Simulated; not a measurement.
## Be3N2 (P6_3/mmc): N_i (9-fold void), q = +1

How does the lattice of Be3N2 (P6_3/mmc) respond to N_i (9-fold void) at charge +1, and which states lie at the filling edge? The model is a cell of 120 host atoms with 1 N put in.

Program: an electronic-structure code. Level of theory: plane-wave PAW DFT, PBEsol; relaxation and single points of a defect supercell at fixed charge in a uniform background. Results are calculated unless marked as measured.

## 1. Set-up

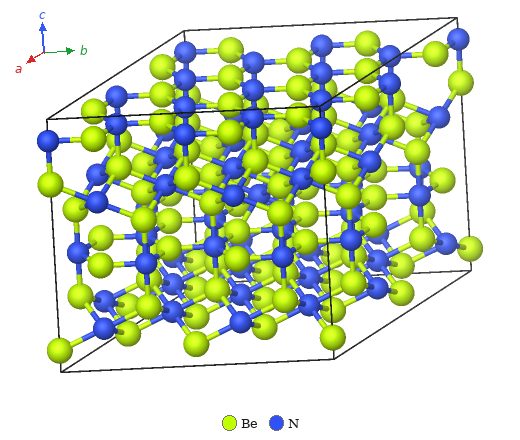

The cell as given, slightly off an axis (beryllium green, nitrogen blue). Some periodic images of atoms are drawn too.

The cell holds 121 atoms: 72 Be and 49 N. Cell: a = 9.829 Å, b = 9.829 Å, c = 9.710 Å, α = 90.0°, β = 90.0°, γ = 120.0°. It derives from Be3N2 (space group P6_3/mmc). Nearest the centre at fractional (0.500, 0.833, 0.836): N121 at 0.00 Å, N118 at 1.84 Å, Be107 at 1.84 Å, Be48 at 1.84 Å, N60 at 1.84 Å, N89 at 1.84 Å, Be76 at 1.84 Å, Be97 at 1.84 Å. The cell carries charge +1.

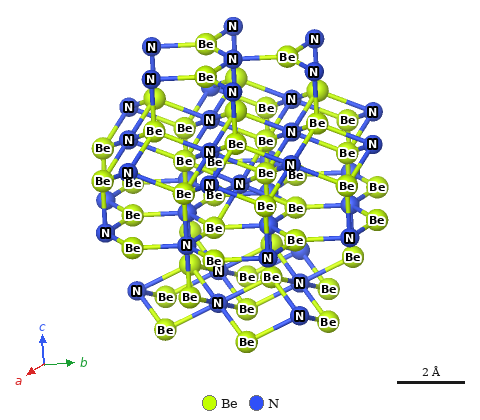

The atoms within 5 Å of the centre.

Screening for the image-charge correction: ε∞ = (4.54, 4.54, 5.47), ε0 = (11.71, 11.71, 32.82), from a response run on this crystal (DFPT, PBEsol) at that run's own cell.

The cell's shortest repeat is 9.7 Å.

The total moment is held at 2 μB.

## 2. Relaxation, PBEsol

Random displacements of about 0.05 Å break the site symmetry at the start, so that the relaxation can reach a distorted minimum if there is one. Forces are taken at one point at (¼, ¼, ¼). The cell holds 1 electron fewer than the neutral one, with a uniform background that keeps it neutral on the whole. The moment is locked at 2 μB to get this spin state; other moments, where tried, are runs of their own.

Input file qp1_M2.relax/input.yaml:

```yaml
crystal:
  lattice:
    - [8.51188336, 4.91433815, 0.0]
    - [-8.51188336, 4.91433815, 0.0]
    - [0.0, 0.0, 9.71005664]
  atoms:
    - { symbol: Be, position: [0.0, 0.33333333, 0.07824696] }
    - { symbol: Be, position: [0.16666667, 0.16666667, 0.07824696] }
    - { symbol: Be, position: [0.33333333, 0.0, 0.07824696] }
    - { symbol: Be, position: [0.0, 0.16666667, 0.57824696] }
    - { symbol: Be, position: [0.16666667, 0.0, 0.57824696] }
    - { symbol: Be, position: [0.33333333, 0.33333333, 0.57824696] }
    - { symbol: Be, position: [0.0, 0.16666667, 0.92175304] }
    - { symbol: Be, position: [0.16666667, 0.0, 0.92175304] }
    - { symbol: Be, position: [0.33333333, 0.33333333, 0.92175304] }
    - { symbol: Be, position: [0.0, 0.33333333, 0.42175304] }
    - { symbol: Be, position: [0.16666667, 0.16666667, 0.42175304] }
    - { symbol: Be, position: [0.33333333, 0.0, 0.42175304] }
    - { symbol: Be, position: [0.0, 0.0, 0.25] }
    - { symbol: Be, position: [0.16666667, 0.33333333, 0.25] }
    - { symbol: Be, position: [0.33333333, 0.16666667, 0.25] }
    - { symbol: Be, position: [0.0, 0.0, 0.75] }
    - { symbol: Be, position: [0.16666667, 0.33333333, 0.75] }
    - { symbol: Be, position: [0.33333333, 0.16666667, 0.75] }
    - { symbol: "N", position: [0.0, 0.0, 0.0] }
    - { symbol: "N", position: [0.16666667, 0.33333333, 0.0] }
    - { symbol: "N", position: [0.33333333, 0.16666667, 0.0] }
    - { symbol: "N", position: [0.0, 0.0, 0.5] }
    - { symbol: "N", position: [0.16666667, 0.33333333, 0.5] }
    - { symbol: "N", position: [0.33333333, 0.16666667, 0.5] }
    - { symbol: "N", position: [0.0, 0.33333333, 0.25] }
    - { symbol: "N", position: [0.16666667, 0.16666667, 0.25] }
    - { symbol: "N", position: [0.33333333, 0.0, 0.25] }
    - { symbol: "N", position: [0.0, 0.16666667, 0.75] }
    - { symbol: "N", position: [0.16666667, 0.0, 0.75] }
    - { symbol: "N", position: [0.33333333, 0.33333333, 0.75] }
    - { symbol: Be, position: [0.0, 0.83333333, 0.07824696] }
    - { symbol: Be, position: [0.16666667, 0.66666667, 0.07824696] }
    - { symbol: Be, position: [0.33333333, 0.5, 0.07824696] }
    - { symbol: Be, position: [0.0, 0.66666667, 0.57824696] }
    - { symbol: Be, position: [0.16666667, 0.5, 0.57824696] }
    - { symbol: Be, position: [0.33333333, 0.83333333, 0.57824696] }
    - { symbol: Be, position: [0.0, 0.66666667, 0.92175304] }
    - { symbol: Be, position: [0.16666667, 0.5, 0.92175304] }
    - { symbol: Be, position: [0.33333333, 0.83333333, 0.92175304] }
    - { symbol: Be, position: [0.0, 0.83333333, 0.42175304] }
    - { symbol: Be, position: [0.16666667, 0.66666667, 0.42175304] }
    - { symbol: Be, position: [0.33333333, 0.5, 0.42175304] }
    - { symbol: Be, position: [0.0, 0.5, 0.25] }
    - { symbol: Be, position: [0.16666667, 0.83333333, 0.25] }
    - { symbol: Be, position: [0.33333333, 0.66666667, 0.25] }
    - { symbol: Be, position: [0.0, 0.5, 0.75] }
    - { symbol: Be, position: [0.16666667, 0.83333333, 0.75] }
    - { symbol: Be, position: [0.33333333, 0.66666667, 0.75] }
    - { symbol: "N", position: [0.0, 0.5, 0.0] }
    - { symbol: "N", position: [0.16666667, 0.83333333, 0.0] }
    - { symbol: "N", position: [0.33333333, 0.66666667, 0.0] }
    - { symbol: "N", position: [0.0, 0.5, 0.5] }
    - { symbol: "N", position: [0.16666667, 0.83333333, 0.5] }
    - { symbol: "N", position: [0.33333333, 0.66666667, 0.5] }
    - { symbol: "N", position: [0.0, 0.83333333, 0.25] }
    - { symbol: "N", position: [0.16666667, 0.66666667, 0.25] }
    - { symbol: "N", position: [0.33333333, 0.5, 0.25] }
    - { symbol: "N", position: [0.0, 0.66666667, 0.75] }
    - { symbol: "N", position: [0.16666667, 0.5, 0.75] }
    - { symbol: "N", position: [0.33333333, 0.83333333, 0.75] }
    - { symbol: Be, position: [0.5, 0.33333333, 0.07824696] }
    - { symbol: Be, position: [0.66666667, 0.16666667, 0.07824696] }
    - { symbol: Be, position: [0.83333333, 0.0, 0.07824696] }
    - { symbol: Be, position: [0.5, 0.16666667, 0.57824696] }
    - { symbol: Be, position: [0.66666667, 0.0, 0.57824696] }
    - { symbol: Be, position: [0.83333333, 0.33333333, 0.57824696] }
    - { symbol: Be, position: [0.5, 0.16666667, 0.92175304] }
    - { symbol: Be, position: [0.66666667, 0.0, 0.92175304] }
    - { symbol: Be, position: [0.83333333, 0.33333333, 0.92175304] }
    - { symbol: Be, position: [0.5, 0.33333333, 0.42175304] }
    - { symbol: Be, position: [0.66666667, 0.16666667, 0.42175304] }
    - { symbol: Be, position: [0.83333333, 0.0, 0.42175304] }
    - { symbol: Be, position: [0.5, 0.0, 0.25] }
    - { symbol: Be, position: [0.66666667, 0.33333333, 0.25] }
    - { symbol: Be, position: [0.83333333, 0.16666667, 0.25] }
    - { symbol: Be, position: [0.5, 0.0, 0.75] }
    - { symbol: Be, position: [0.66666667, 0.33333333, 0.75] }
    - { symbol: Be, position: [0.83333333, 0.16666667, 0.75] }
    - { symbol: "N", position: [0.5, 0.0, 0.0] }
    - { symbol: "N", position: [0.66666667, 0.33333333, 0.0] }
    - { symbol: "N", position: [0.83333333, 0.16666667, 0.0] }
    - { symbol: "N", position: [0.5, 0.0, 0.5] }
    - { symbol: "N", position: [0.66666667, 0.33333333, 0.5] }
    - { symbol: "N", position: [0.83333333, 0.16666667, 0.5] }
    - { symbol: "N", position: [0.5, 0.33333333, 0.25] }
    - { symbol: "N", position: [0.66666667, 0.16666667, 0.25] }
    - { symbol: "N", position: [0.83333333, 0.0, 0.25] }
    - { symbol: "N", position: [0.5, 0.16666667, 0.75] }
    - { symbol: "N", position: [0.66666667, 0.0, 0.75] }
    - { symbol: "N", position: [0.83333333, 0.33333333, 0.75] }
    - { symbol: Be, position: [0.5, 0.83333333, 0.07824696] }
    - { symbol: Be, position: [0.66666667, 0.66666667, 0.07824696] }
    - { symbol: Be, position: [0.83333333, 0.5, 0.07824696] }
    - { symbol: Be, position: [0.5, 0.66666667, 0.57824696] }
    - { symbol: Be, position: [0.66666667, 0.5, 0.57824696] }
    - { symbol: Be, position: [0.83333333, 0.83333333, 0.57824696] }
    - { symbol: Be, position: [0.5, 0.66666667, 0.92175304] }
    - { symbol: Be, position: [0.66666667, 0.5, 0.92175304] }
    - { symbol: Be, position: [0.83333333, 0.83333333, 0.92175304] }
    - { symbol: Be, position: [0.5, 0.83333333, 0.42175304] }
    - { symbol: Be, position: [0.66666667, 0.66666667, 0.42175304] }
    - { symbol: Be, position: [0.83333333, 0.5, 0.42175304] }
    - { symbol: Be, position: [0.5, 0.5, 0.25] }
    - { symbol: Be, position: [0.66666667, 0.83333333, 0.25] }
    - { symbol: Be, position: [0.83333333, 0.66666667, 0.25] }
    - { symbol: Be, position: [0.5, 0.5, 0.75] }
    - { symbol: Be, position: [0.66666667, 0.83333333, 0.75] }
    - { symbol: Be, position: [0.83333333, 0.66666667, 0.75] }
    - { symbol: "N", position: [0.5, 0.5, 0.0] }
    - { symbol: "N", position: [0.66666667, 0.83333333, 0.0] }
    - { symbol: "N", position: [0.83333333, 0.66666667, 0.0] }
    - { symbol: "N", position: [0.5, 0.5, 0.5] }
    - { symbol: "N", position: [0.66666667, 0.83333333, 0.5] }
    - { symbol: "N", position: [0.83333333, 0.66666667, 0.5] }
    - { symbol: "N", position: [0.5, 0.83333333, 0.25] }
    - { symbol: "N", position: [0.66666667, 0.66666667, 0.25] }
    - { symbol: "N", position: [0.83333333, 0.5, 0.25] }
    - { symbol: "N", position: [0.5, 0.66666667, 0.75] }
    - { symbol: "N", position: [0.66666667, 0.5, 0.75] }
    - { symbol: "N", position: [0.83333333, 0.83333333, 0.75] }
    - { symbol: "N", position: [0.5, 0.833333, 0.835757] }
  host:
    repeats: [2, 2, 1]
    atoms:
      - { symbol: Be, position: [0.0, 0.66666667, 0.07824696] }
      - { symbol: Be, position: [0.33333333, 0.33333333, 0.07824696] }
      # ... 28 more atoms of the perfect host
total_charge: 1
basis:
  ecutwfc: 420
  xc_grid: 2
hamiltonian:
  xc: pbesol
kpoints:
  mp_grid: { grid: [1, 1, 1], shift: [0.25, 0.25, 0.25] }
magnetization:
  spin_polarized: true
  initial_magnetization: 2
  spin_locking: { lock_magnetization: hard }
scf:
  occupations: { method: fixed }
  max_iter: 100
output:
  forces: true
  charged_corrections:
    epsilon: [4.54, 4.54, 5.47]
    static_epsilon: [11.71, 11.71, 32.82]
    defect_position: [0.5, 0.833333, 0.835757]
relax:
  f_tol: 0.02
  max_steps: 80
  random_displacement: { amplitude: 0.05, seed: 1655 }
checkpoint:
  write: "../qp1_M2.relax.run"
  compress: false
  write_wavefunctions: true
  write_every: 100000
```

Run with:

```
$ dft run input.yaml --threads 4 --pin off --max-ram 7536MiB --backend cpu --events-out ev --progress --plain --runs-dir out
```

Numbers of over 12 decimals in the logs are rounded to 6 here.

The log of the run:

```text
[... repeated set-up lines and file paths are left out, and long positions are rounded to six places ...]
Engine: dft, x86_64-unknown-linux-gnu
Pseudopotentials: kind: paw
Pseudopotential: Be, paw, valence charge 2, recommended cutoff 420 eV (normal), Be.paw
Pseudopotential: N, paw, valence charge 5, recommended cutoff 420 eV (normal), N.paw
Functional definition: PBEsol
  exchange = pbesol_x
  correlation = pbesol_c
Crystal: 121 atoms, lattice volume = 812.349 Å³
Basis set: ecut = 420 eV, 15933 PW (Γ), exchange–correlation on 144×144×144 points (8 copies of the dense FFT grid, shifted against one another)
Bands: 316, of which v1, the nominal top of the filled ones, is band 194 counted from 1 (193 counted from 0)
Symmetry: 1 space group operations
k-points: 1
Non-local potential: Be, projectors of the file, l = 0: 2, l = 1: 2, l = 2: 1
Non-local potential: N, projectors of the file, l = 0: 2, l = 1: 2, l = 2: 1
PAW form: soft (Blöchl's): semilocal exchange-correlation on the pseudo side does not see the compensation charge
PAW frozen core: Be, regenerated for the run's functional, and the local potential with it (the file was generated under x = pbe(κ = 0.804, μ = 0.219515), c = pbe(β = 0.066725))
PAW frozen core: N, regenerated for the run's functional, and the local potential with it (the file was generated under x = pbe(κ = 0.804, μ = 0.219515), c = pbe(β = 0.066725))
PAW one-centre angular grid: Be, 110 points (default); XC on 64 Gauss nodes
PAW one-centre angular grid: N, 110 points (default); XC on 64 Gauss nodes
Initial density: superposition of atomic densities (chi_scale 0.1, normalization cell, long waves kept (reshape's long-wave potential 0.23 eV rms))
Starting moments: Σ|m| = 2 μB on 121 of 121 sites
Initial wavefunctions: pseudopotential atomic-orbital guess
Functional: x = pbesol(κ = 0.804, μ = 0.123457), c = pbesol(β = 0.046)
SCF iter   1: F=—  HF=-25224.621324 eV  |F-HF|=—  |Δ(HF+E_count)|=         —  Δρ=6.36e-2 (↑6.19e-2 ↓6.36e-2)  dr2=1.45e2  dr2_m=1.09e0  M=2.000 μB ∫|m|=2.002 μB  β_m=0.30  ethr=3.10e-3  ⟨swp⟩=6.0  Hψ=2324  notcnv=0  defer=234
preconditioner: auto → Resta (q_TF=auto, 2.412 Å⁻¹)  ε∞=3.4  [insulator: Δε(μ)=0.386 eV  Ē_g=16.409 eV  n_scr=198 (ndim 8)  ℏωp=25.7 eV  f_vac=0.000  ε∞_Penn≈3.4]
spin=Collinear: Resta preconditioning applied to the charge; magnetization (m = ρ↑ − ρ↓) channel mixes plain (no charge-response kernel on spin).
SCF iter   2: F=—  HF=-25191.343800 eV  |F-HF|=—  |Δ(HF+E_count)|=    3.33e1  Δρ=3.30e-2 (↑3.30e-2 ↓3.23e-2)  dr2=3.78e1  dr2_m=5.80e-1  M=2.000 μB ∫|m|=2.006 μB  β_m=0.44  ethr=3.10e-3  ⟨swp⟩=3.0  Hψ=1039  notcnv=0  defer=237
SCF iter   3: F=—  HF=-25181.552966 eV  |F-HF|=—  |Δ(HF+E_count)|=    9.79e0  Δρ=1.32e-2 (↑1.32e-2 ↓1.30e-2)  dr2=3.28e0  dr2_m=9.29e-2  M=2.000 μB ∫|m|=2.037 μB  β_m=0.65  ethr=3.10e-3  ⟨swp⟩=2.0  Hψ=1021  notcnv=0  defer=237
SCF iter   4: F=—  HF=-25181.176613 eV  |F-HF|=—  |Δ(HF+E_count)|=   3.76e-1  Δρ=4.28e-3 (↑4.28e-3 ↓3.93e-3)  dr2=6.09e-1  dr2_m=5.71e-3  M=2.000 μB ∫|m|=2.085 μB  β_m=0.58  ethr=8.46e-4  ⟨swp⟩=2.5  Hψ=803  notcnv=0  defer=237
SCF iter   5: F=—  HF=-25181.072490 eV  |F-HF|=—  |Δ(HF+E_count)|=   1.04e-1  Δρ=9.71e-4 (↑9.71e-4 ↓9.31e-4)  dr2=2.10e-2  dr2_m=8.53e-4  M=2.000 μB ∫|m|=2.082 μB  β_m=0.67  ethr=1.57e-4  ⟨swp⟩=3.0  Hψ=795  notcnv=0  defer=239
SCF iter   6: F=—  HF=-25181.077356 eV  |F-HF|=—  |Δ(HF+E_count)|=   4.87e-3  Δρ=4.29e-4 (↑4.29e-4 ↓3.81e-4)  dr2=4.40e-3  dr2_m=4.48e-5  M=2.000 μB ∫|m|=2.086 μB  β_m=0.69  ethr=5.42e-6  ⟨swp⟩=2.5  Hψ=916  notcnv=0  defer=240
SCF iter   7: F=—  HF=-25181.077843 eV  |F-HF|=—  |Δ(HF+E_count)|=   4.87e-4  Δρ=2.47e-4 (↑2.47e-4 ↓1.52e-4)  dr2=1.08e-3  dr2_m=6.95e-5  M=2.000 μB ∫|m|=2.086 μB  β_m=0.64  ethr=1.14e-6  ⟨swp⟩=2.0  Hψ=906  notcnv=0  defer=239
[...]
Magnetization: 2.0000 μB (195.0000 up, 193.0000 down)
Absolute magnetization: 2.0780 μB (∫|ρ↑−ρ↓|, with the PAW one-centre terms)
Spin contamination: 0.0039 ħ² per cell (⟨S²⟩ above its minimum at these occupations)
Per-site moments (μB) at R_I (Å): [(0.00037608, 0.678119), (9.398009021653845e-6, 0.683376), (0.00051577, 0.681746), [... 118 left out ...]
Free energy (F): -25188.909433 eV
Harris-Foulkes:  -25188.909433 eV  (|F-HF|=8.88e-10)
Internal energy: -25188.909433 eV  (E = F + TS)
E sigma→0 (E₀):  -25188.909433 eV
Fermi energy:    8.753432 (↑ 8.753432, ↓ 7.808387) eV
--- Per-component energies (eV) ---
  E_band       = 687.555516
  E_kinetic    = 8105.355083
  E_local      = -9950.358837  (includes V_loc(G=0)·N_el)
  E_nonlocal   = 2569.553558
  E_hartree    = 3164.221207
  E_xc         = -4390.225120
  E_vxc        = -5303.142525  (∫ρ·V_xc dr)
  E_paw        = -10144.645577  (= ΣΔE_a)
  E_vpaw       = -1062.298849  (= ΣTr[D̂ρ^β])
  E_aug_tail   = 0.004715  (compensation charges beyond the density's cutoff)
  E_ewald      = -14544.877561
  E_core_change = 2.063098  (= ΣΔE_core)
  E_smearing   = -0.000000  (= −TS)
  E_closure    = -0.000000  (closes the sum)
  E_deformation_potential = 18.821189  (in the stress; not in F)
  Σ components = -25188.909433   (vs F -25188.909433, Δ=0.00e0)
--- Forces (eV/Å), atoms counted from 1 ---
  atom   1  Be     0.00032191    -0.00045303    -0.00048384
  atom   2  Be    -0.00044349     0.00022290     0.00054091
  [... 36 atoms left out ...]
  atom  39  Be    -0.00076454    -0.00026194    -0.00088771
  [... 8 atoms left out ...]
  atom  48  Be    -0.00221284    -0.00045153    -0.00005828
  [... 11 atoms left out ...]
  atom  60  N      0.00063555    -0.00058402     0.00041291
  [... 7 atoms left out ...]
  atom  68  Be     0.00060484     0.00094442     0.00102275
  [... 7 atoms left out ...]
  atom  76  Be    -0.00009895    -0.00301796     0.00204629
  [... 12 atoms left out ...]
  atom  89  N      0.00172238    -0.00342615    -0.00010568
  [... 7 atoms left out ...]
  atom  97  Be     0.00077822    -0.00016783     0.00003852
  [... 9 atoms left out ...]
  atom 107  Be    -0.00214778    -0.00203397    -0.00094635
  [... 10 atoms left out ...]
  atom 118  N      0.00022307     0.00211918    -0.00048126
  [... 2 atoms left out ...]
  atom 121  N     -0.00014778     0.00099108    -0.00174656
  max |Σ_I F_I| component: 8.75e-5 eV/Å
--- Charged-cell corrections in eV (Makov–Payne, q = +1.000 e, ε = [11.710, 11.710, 32.820]) ---
  F (periodic)     = -25188.909433  (uncorrected; the corrections below are reported, never added to it)
  E_corr1          = +0.124288  (monopole, q²α_M/2ε̄L, of the cell on which ε is isotropic)
  F Makov-Payne    = -25188.785145  (F + E_corr1; no measured alignment; for a localised charge, not one spread in a band: unchecked)
  no potential alignment in this run, which stands beside a crystal: run the host's input off dft write-host-input, and read the two finished runs by dft place-levels (neither reads a slab, a wire or a sheet, whose cell leaves a vacuum)
--- Band table (eV) ---
  k-point 0 ↑: bands = ["-13.0163", "-8.0959", "-7.8398", "-7.8320", [... 308 left out ...] "19.6923", "19.7265", "19.7583", "19.8105"]
  k-point 0 ↓: bands = ["-12.2514", "-8.0866", "-7.8260", "-7.8218", [... 308 left out ...] "19.7178", "19.7408", "19.7754", "19.8225"]
--- Relaxed structure (16 steps of the walk, 14 accepted, 0 SCFs on fresh bases) ---
  F+E_penalty+E_count = -25188.90943266 eV   max|allowed force component| = 3.426e-3 eV/Å
  atoms:
    - { symbol: Be, position: [-0.006095, 0.327224, 0.077590] }
    - { symbol: Be, position: [0.170955, 0.164929, 0.080582] }
    [... 36 atoms left out ...]
    - { symbol: Be, position: [0.330243, 0.834300, 0.923531] }
    [... 8 atoms left out ...]
    - { symbol: Be, position: [0.329480, 0.662722, 0.763911] }
    [... 11 atoms left out ...]
    - { symbol: N, position: [0.325040, 0.826671, 0.749656] }
    [... 7 atoms left out ...]
    - { symbol: Be, position: [0.655526, -0.011311, 0.956582] }
    [... 7 atoms left out ...]
    - { symbol: Be, position: [0.482683, -0.006202, 0.731614] }
    [... 12 atoms left out ...]
    - { symbol: N, position: [0.711244, 0.045718, 0.701568] }
    [... 7 atoms left out ...]
    - { symbol: Be, position: [0.500948, 0.663426, 0.923606] }
    [... 9 atoms left out ...]
    - { symbol: Be, position: [0.660395, 0.815249, 0.731407] }
    [... 10 atoms left out ...]
    - { symbol: N, position: [0.493206, 0.657942, 0.749732] }
    [... 2 atoms left out ...]
    - { symbol: N, position: [0.620316, 0.952849, 0.795003] }
[key lines of the parts left out:]
SCF converged after 6 iterations
```

Wall time 3.8 min (4 threads of Intel Xeon Platinum 8488C (Sapphire Rapids), shared host); peak memory 3 GiB; 15 min of CPU time.

(Continued in part 2 of 2.)

[Logs are printed without paths, hosts, clocks, repeated set-up lines and the standing remarks that a program may print on its own settings, such as how far it seeks lower states.]

[Hosts, paths, dates, database ids (printed as entryN), source tags and the programs' standing remarks are cut or masked in the printed files.]

[A defect's name tells the site on which it was built; relaxed atoms can leave that site.]

[For some hosts the program warned that the k-mesh of the response run may be too coarse for force constants and the static dielectric constant; such warnings are not shown here.]
